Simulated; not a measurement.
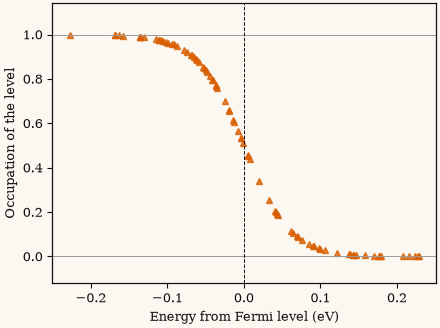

Occupations of the one-electron levels of the k mesh against their energy, from a run on Ba, space group Cmmm (No. 65), 1 atom in the cell, with the program.

Q: Name the smearing function and its width.

A: Fermi-Dirac smearing with a width of 0.03 eV. The occupations stay between 0 and 1 and have long exponential tails; the slope at the Fermi level is 1/(4 × width).

The run behind this took 1.8 min of wall time on one thread of AMD EPYC 9R14 (Zen 4). The host was shared, and the program was a development build.
